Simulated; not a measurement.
## Geometry relaxation, with input and output: Ga$_{4}$N$_{4}$O (part 1 of 3)

- system: Ga$_{4}$N$_{4}$O (slab, 9 atoms in the cell)
- method: DFT PBE, scalar-relativistic, plane waves, PAW, PAW set soft_1, spin-polarised

The structure derives from an entry of the Crystallography Open Database. The input holds or restrains some coordinates. Forces given for the steps count only the free coordinates. Figures and captions count atoms from 1; the log counts them from 0 in places.

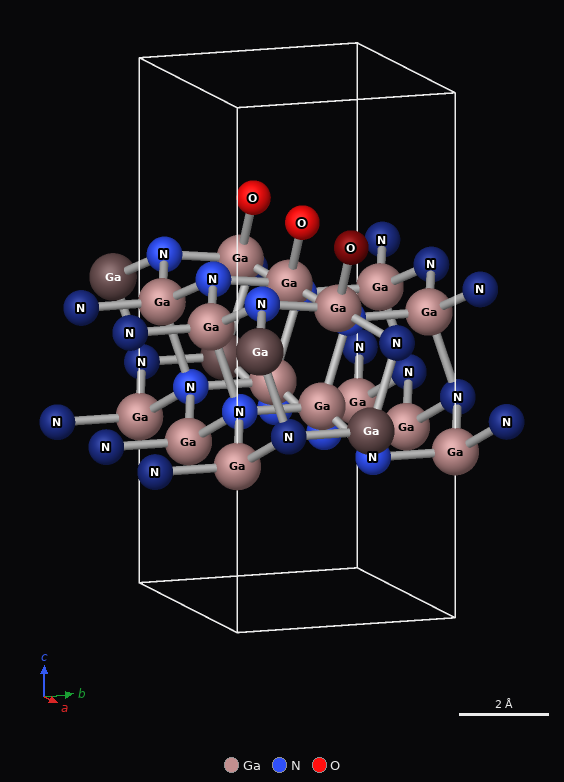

*The structure as given in the input (ball-and-stick view of the 2 × 1 repeat of the cell, with the vacuum cut short, seen slightly off an axis; neighbours outside the cell are drawn fainter). An atom can appear more than once, as a periodic image.*

### Input
```yaml
crystal:
  lattice:
    - [3.2186527183, 0.0, 0.0]
    - [0.0, 5.2434880756, 0.0]
    - [0.0, 0.0, 19.1910778342]
  atoms:
    - { symbol: Ga, position: [0.0, 0.0008659247, 0.20843019] }
    - { symbol: "N", position: [0.0, 0.6241340753, 0.20843019] }
    - { symbol: Ga, position: [0.5, 0.5008659247, 0.2568456576] }
    - { symbol: "N", position: [0.5, 0.1241340753, 0.2568456576] }
    - { symbol: Ga, position: [0.5, 0.9918618147, 0.3610150164] }
    - { symbol: "N", position: [0.5, 0.6214454682, 0.3602829983] }
    - { symbol: Ga, position: [0.0, 0.462316421, 0.389709082] }
    - { symbol: "N", position: [0.0, 0.1155219638, 0.4007632036] }
    - { symbol: O, position: [0.3333333333, 0.4488552972, 0.4727583862], spin: 2.0 }
basis:
  ecutwfc: 420
kpoints:
  mp_grid: { grid: [8, 5, 1] }
hamiltonian:
  xc: pbe
  pseudopotentials: { kind: paw, paw: { folder: soft_1 } }
scf:
  occupations: { method: gaussian, width: 0.05 }
output:
  forces: true
  eigenvalues: true
  populations: true
  write_density: true
  write_potential: true
  elf: true
  volumetric_format: npy
magnetization:
  spin_polarized: true
relax:
  adjacent_minimum: "off"
  f_tol: 0.025
  max_steps: 16
  constraints: [{ sites: [0, 1, 2, 3, 4, 5, 6, 7] }, { sites: [8], fix: xy }]
efield:
  axis: 3
  dipole_correction: true
  ramp_width: 0.04
```

Run on 4 threads of AMD EPYC (Zen 5), 32 GiB of memory available, shared host.

Launch command:
```bash
dft run input.yaml --threads 4 --pin off --max-ram 12288MiB --backend cpu --events-out ev --progress --plain --runs-dir out
```

### Log
```
Engine: dft, x86_64-unknown-linux-gnu
Pseudopotentials: kind: paw
Pseudopotential: Ga, paw, valence charge 13, recommended cutoff 420 eV (normal), [file]
Pseudopotential: N, paw, valence charge 5, recommended cutoff 420 eV (normal), [file]
Pseudopotential: O, paw, valence charge 6, recommended cutoff 420 eV (normal), [file]
Functional definition: PBE
  parameter kappa = 0.804
  parameter beta = 0.06672455060314922
  exchange = pbe_x(kappa = kappa, mu = beta*pi^2/3)
  correlation = pbe_c(beta = beta)
Crystal: 9 atoms, lattice volume = 323.887 Å³
Basis set: ecut = 420 eV, 6387 PW (Γ), exchange–correlation on 48×72×270 points (8 copies of the dense FFT grid, shifted against one another)
Bands: 49, of which v1, the nominal top of the filled ones, is band 39 counted from 1 (38 counted from 0)
Symmetry: 1 space group operations
k-points: 21 of 40 (time reversal used)
Non-local potential: Ga, projectors of the file, l = 0: 2, l = 1: 2, l = 2: 3, l = 3: 1
Non-local potential: N, projectors of the file, l = 0: 2, l = 1: 2, l = 2: 1
Non-local potential: O, projectors of the file, l = 0: 2, l = 1: 2, l = 2: 1
PAW form: soft (Blöchl's): semilocal exchange-correlation on the pseudo side does not see the compensation charge
PAW one-centre angular grid: Ga, 590 points (default); XC on 64 Gauss nodes
PAW one-centre angular grid: N, 110 points (default); XC on 64 Gauss nodes
PAW one-centre angular grid: O, 110 points (default); XC on 64 Gauss nodes
Initial density: superposition of atomic densities (neutral atoms: chi_scale 0, normalization atom)
Starting moments: Σ|m| = 2 μB on 1 of 9 sites
Initial wavefunctions: pseudopotential atomic-orbital guess
Functional: x = pbe(κ = 0.804, μ = 0.2195149727645171), c = pbe(β = 0.06672455060314922)
SCF iter   1: F=—  HF=-17239.405769 eV  |F-HF|=—  |Δ(HF+E_count)|=         —  Δρ=4.79e-2 (↑4.71e-2 ↓4.79e-2)  dr2=3.54e1  dr2_m=3.37e-1  M=2.000 μB ∫|m|=2.059 μB  β_m=0.30  ethr=3.10e-3  p=0.000 e·Å  D=5.68e-6 V/Å  ΔV_dip=-0.00 eV  dr2_dipole=1.73e-2  V_vac-E_F(+/−)=8.92/8.92 eV  ⟨swp⟩=6.6  Hψ=8743  notcnv=0  defer=8
efield: sawtooth ramp at fractional position 0.8206 (placed from the atoms, in the widest stretch of the axis that holds none; the zero of the levels goes with the place), width 0.0400; the density the first Hamiltonian is built on has a dipole p = 0.000 e·Å; the dipole correction subtracts the counter field D = 5.68e-6 V/Å, which shifts the + side's vacuum level by -0.00 eV against the − side's; the planar-averaged density in the ramp window peaks in size at 5.1e-6 e/Å³
preconditioner: auto → Resta (q_TF=auto, 2.152 Å⁻¹)  ε∞=2.5  [insulator: Δε(μ)=0.276 eV  Ē_g=14.939 eV  σ=0.050 eV  W_gap=1.00  n_scr=44 (ndim 8)  ℏωp=18.2 eV  f_vac=0.607  D(μ)=0.00/eV (n_scr^D=0)  ε∞_Penn≈2.5  vacuum switching on, ρ_ref=1.6e-2 e/Å³]
spin=Collinear: Resta preconditioning applied to the charge; magnetization (m = ρ↑ − ρ↓) channel mixes plain (no charge-response kernel on spin).
SCF iter   2: F=—  HF=-17232.531982 eV  |F-HF|=—  |Δ(HF+E_count)|=    6.87e0  Δρ=5.73e-2 (↑1.86e-2 ↓5.73e-2)  dr2=3.46e1  dr2_m=2.20e0  M=0.606 μB ∫|m|=0.814 μB  β_m=0.30  ethr=3.10e-3  p=-0.036 e·Å  D=-1.99e-2 V/Å  ΔV_dip=0.38 eV  dr2_dipole=1.01e1  V_vac-E_F(+/−)=7.61/7.23 eV  ⟨swp⟩=3.1  Hψ=4618  notcnv=0  defer=136  κ⁻¹=1.0e0(r=1)
preconditioner: auto → LDOS  [metal: Δε(μ)=0.016 eV  Ē_g=15.114 eV  σ=0.050 eV  W_gap=0.18  n_scr=44 (ndim 8)  ℏωp=18.2 eV  f_vac=0.612  D(μ)=11.33/eV (n_scr^D=96)]
spin=Collinear: LDOS preconditioning applied to the charge; magnetization (m = ρ↑ − ρ↓) channel mixes plain (no charge-response kernel on spin).
SCF iter   3: F=—  HF=-17232.688076 eV  |F-HF|=—  |Δ(HF+E_count)|=   1.56e-1  Δρ=2.37e-2 (↑2.37e-2 ↓2.02e-2)  dr2=7.55e0  dr2_m=2.29e-1  M=1.960 μB ∫|m|=2.016 μB  β_m=0.30  ethr=3.10e-3  p=-0.064 e·Å  D=-3.57e-2 V/Å  ΔV_dip=0.68 eV  dr2_dipole=7.34e-1  V_vac-E_F(+/−)=8.62/7.93 eV  ⟨swp⟩=2.3  Hψ=3012  notcnv=0  defer=141  κ⁻¹=2.1e-2(r=2)
SCF iter   4: F=—  HF=-17231.091834 eV  |F-HF|=—  |Δ(HF+E_count)|=    1.60e0  Δρ=1.17e-2 (↑1.17e-2 ↓1.04e-2)  dr2=1.71e0  dr2_m=1.30e-1  M=1.929 μB ∫|m|=1.994 μB  β_m=0.30  ethr=3.10e-3  p=-0.192 e·Å  D=-1.07e-1 V/Å  ΔV_dip=2.06 eV  dr2_dipole=3.71e-1  V_vac-E_F(+/−)=7.93/5.87 eV  ⟨swp⟩=3.7  Hψ=4158  notcnv=0  defer=167  κ⁻¹=3.9e-3(r=3)
SCF iter   5: F=—  HF=-17231.068719 eV  |F-HF|=—  |Δ(HF+E_count)|=   2.31e-2  Δρ=9.65e-3 (↑9.65e-3 ↓6.39e-3)  dr2=5.04e-1  dr2_m=7.69e-2  M=1.997 μB ∫|m|=2.067 μB  β_m=1.00  ethr=2.19e-3  p=-0.213 e·Å  D=-1.19e-1 V/Å  ΔV_dip=2.28 eV  dr2_dipole=6.83e-2  V_vac-E_F(+/−)=7.88/5.60 eV  ⟨swp⟩=1.8  Hψ=2054  notcnv=0  defer=166  κ⁻¹=8.5e-4(r=4)
SCF iter   6: F=—  HF=-17231.122429 eV  |F-HF|=—  |Δ(HF+E_count)|=   5.37e-2  Δρ=4.50e-3 (↑4.50e-3 ↓3.27e-3)  dr2=1.77e-1  dr2_m=5.93e-3  M=2.000 μB ∫|m|=2.104 μB  β_m=1.00  ethr=6.46e-4  p=-0.234 e·Å  D=-1.31e-1 V/Å  ΔV_dip=2.51 eV  dr2_dipole=2.61e-2  V_vac-E_F(+/−)=7.66/5.15 eV  ⟨swp⟩=2.5  Hψ=3117  notcnv=0  defer=171  κ⁻¹=1.5e-4(r=5)
SCF iter   7: F=—  HF=-17231.158299 eV  |F-HF|=—  |Δ(HF+E_count)|=   3.59e-2  Δρ=1.87e-3 (↑1.87e-3 ↓1.75e-3)  dr2=6.75e-2  dr2_m=2.18e-3  M=2.000 μB ∫|m|=2.112 μB  β_m=0.30  ethr=2.27e-4  p=-0.245 e·Å  D=-1.37e-1 V/Å  ΔV_dip=2.63 eV  dr2_dipole=1.95e-2  V_vac-E_F(+/−)=7.54/4.91 eV  ⟨swp⟩=2.4  Hψ=2311  notcnv=0  defer=174  κ⁻¹=1.8e-5(r=6)
SCF iter   8: F=—  HF=-17231.164671 eV  |F-HF|=—  |Δ(HF+E_count)|=   6.37e-3  Δρ=1.49e-3 (↑1.49e-3 ↓1.14e-3)  dr2=1.70e-2  dr2_m=1.88e-3  M=2.000 μB ∫|m|=2.113 μB  β_m=1.00  ethr=8.66e-5  p=-0.255 e·Å  D=-1.43e-1 V/Å  ΔV_dip=2.74 eV  dr2_dipole=2.25e-3  V_vac-E_F(+/−)=7.53/4.80 eV  ⟨swp⟩=2.2  Hψ=2365  notcnv=0  defer=175  κ⁻¹=9.8e-6(r=7)
SCF iter   9: F=—  HF=-17231.168089 eV  |F-HF|=—  |Δ(HF+E_count)|=   3.42e-3  Δρ=7.67e-4 (↑6.01e-4 ↓7.67e-4)  dr2=2.29e-3  dr2_m=6.94e-4  M=2.000 μB ∫|m|=2.114 μB  β_m=1.00  ethr=2.18e-5  p=-0.256 e·Å  D=-1.43e-1 V/Å  ΔV_dip=2.75 eV  dr2_dipole=8.85e-5  V_vac-E_F(+/−)=7.53/4.78 eV  ⟨swp⟩=2.0  Hψ=2906  notcnv=0  defer=175  κ⁻¹=4.1e-6(r=8)
SCF iter  10: F=—  HF=-17231.170438 eV  |F-HF|=—  |Δ(HF+E_count)|=   2.35e-3  Δρ=5.32e-4 (↑2.61e-4 ↓5.32e-4)  dr2=9.54e-4  dr2_m=1.81e-4  M=2.000 μB ∫|m|=2.115 μB  β_m=1.20  ethr=2.94e-6  p=-0.255 e·Å  D=-1.42e-1 V/Å  ΔV_dip=2.73 eV  dr2_dipole=6.63e-5  V_vac-E_F(+/−)=7.54/4.81 eV  ⟨swp⟩=2.0  Hψ=3799  notcnv=0  defer=175
Mixer restart at iter 10: flushing history
spin-set hold released at iteration 10 (site moments contracting): the magnetisation degrees of freedom join the quasi-Newton model from the next iteration; the mixer history was flushed
SCF iter  11: F=—  HF=-17231.171591 eV  |F-HF|=—  |Δ(HF+E_count)|=   1.15e-3  Δρ=4.17e-4 (↑2.38e-4 ↓4.17e-4)  dr2=7.21e-4  dr2_m=4.03e-5  M=2.000 μB ∫|m|=2.115 μB  β_m=0.65  ethr=1.22e-6  p=-0.255 e·Å  D=-1.42e-1 V/Å  ΔV_dip=2.73 eV  dr2_dipole=2.53e-6  V_vac-E_F(+/−)=7.55/4.81 eV  ⟨swp⟩=2.0  Hψ=3464  notcnv=0  defer=175
density mixer auto → msr1: a metal under ldos (density of states about μ 0.66 of a free-electron gas's, 44 screened modes)
SCF iter  12: F=—  HF=-17231.172981 eV  |F-HF|=—  |Δ(HF+E_count)|=   1.39e-3  Δρ=1.98e-4 (↑1.53e-4 ↓1.98e-4)  dr2=1.84e-4  dr2_m=7.36e-5  M=2.000 μB ∫|m|=2.115 μB  β_m=0.72  ethr=9.24e-7  p=-0.254 e·Å  D=-1.42e-1 V/Å  ΔV_dip=2.72 eV  dr2_dipole=4.11e-5  V_vac-E_F(+/−)=7.55/4.82 eV  ⟨swp⟩=2.0  Hψ=3699  notcnv=0  defer=175
SCF iter  13: F=—  HF=-17231.173124 eV  |F-HF|=—  |Δ(HF+E_count)|=   1.43e-4  Δρ=1.26e-4 (↑5.12e-5 ↓1.26e-4)  dr2=1.44e-4  dr2_m=1.40e-5  M=2.000 μB ∫|m|=2.115 μB  β_m=0.83  ethr=2.36e-7  p=-0.254 e·Å  D=-1.42e-1 V/Å  ΔV_dip=2.72 eV  dr2_dipole=3.88e-5  V_vac-E_F(+/−)=7.54/4.82 eV  ⟨swp⟩=2.0  Hψ=3663  notcnv=0  defer=177
SCF iter  14: F=—  HF=-17231.173132 eV  |F-HF|=—  |Δ(HF+E_count)|=   7.85e-6  Δρ=4.69e-5 (↑4.69e-5 ↓4.69e-5)  dr2=5.32e-5  dr2_m=4.91e-7  M=2.000 μB ∫|m|=2.115 μB  β_m=0.73  ethr=1.84e-7  p=-0.253 e·Å  D=-1.41e-1 V/Å  ΔV_dip=2.71 eV  dr2_dipole=5.41e-8  V_vac-E_F(+/−)=7.54/4.83 eV  ⟨swp⟩=2.0  Hψ=3260  notcnv=0  defer=177
SCF iter  15: F=—  HF=-17231.173129 eV  |F-HF|=—  |Δ(HF+E_count)|=   3.24e-6  Δρ=4.64e-5 (↑2.38e-5 ↓4.64e-5)  dr2=1.04e-5  dr2_m=2.75e-6  M=2.000 μB ∫|m|=2.115 μB  β_m=0.66  ethr=2.00e-8  p=-0.253 e·Å  D=-1.41e-1 V/Å  ΔV_dip=2.71 eV  dr2_dipole=5.01e-7  V_vac-E_F(+/−)=7.53/4.82 eV  ⟨swp⟩=24.0  Hψ=22467  notcnv=0
SCF iter  16: F=—  HF=-17231.173132 eV  |F-HF|=—  |Δ(HF+E_count)|=   2.88e-6  Δρ=2.88e-5 (↑1.19e-5 ↓2.88e-5)  dr2=2.66e-6  dr2_m=1.02e-6  M=2.000 μB ∫|m|=2.115 μB  β_m=0.69  ethr=1.33e-8  p=-0.253 e·Å  D=-1.41e-1 V/Å  ΔV_dip=2.71 eV  dr2_dipole=1.56e-7  V_vac-E_F(+/−)=7.53/4.83 eV  ⟨swp⟩=15.9  Hψ=18460  notcnv=0
SCF iter  17: F=-17231.173133 eV  HF=-17231.173133 eV  |F-HF|=2.19e-7  |Δ(HF+E_count)|=   7.52e-7  Δρ=8.15e-6 (↑3.37e-6 ↓8.15e-6)  dr2=2.09e-7  dr2_m=8.39e-8  M=2.000 μB ∫|m|=2.115 μB  ethr=3.42e-9  p=-0.253 e·Å  D=-1.41e-1 V/Å  ΔV_dip=2.71 eV  dr2_dipole=1.05e-9  V_vac-E_F(+/−)=7.54/4.83 eV  ⟨swp⟩=14.3  Hψ=17752  notcnv=0
SCF 1 converged in 17 iterations: F = -17231.173133 eV  dr2 = 2.09e-7
  greatest PAW one-centre occupation: 0.996 electrons in one spin orbital (limit 2), on the Ga atom at site 6 (counted from 0), in its partial waves of l = 2
relax step   1: F+E_penalty+E_count = -17231.17313284 eV  Δ(F+E_penalty+E_count) = +0.000e0 eV  max|allowed force component| = 3.368e-1 eV/Å  Δτ_max = 0.0000 Å  (17 SCF iters, dr2 threshold 1.56e-5 eV, accepted)
Initial density: handed on by an earlier stage of this run
Starting moments: Σ|m| = 2 μB on 1 of 9 sites; this step starts from the density that it was given
Initial wavefunctions: those handed on with the density
iter 1 solved again at ethr=5.06e-6 eV; its pass at ethr=3.10e-3 eV (dr2=3.94e-3 eV) is discarded
```
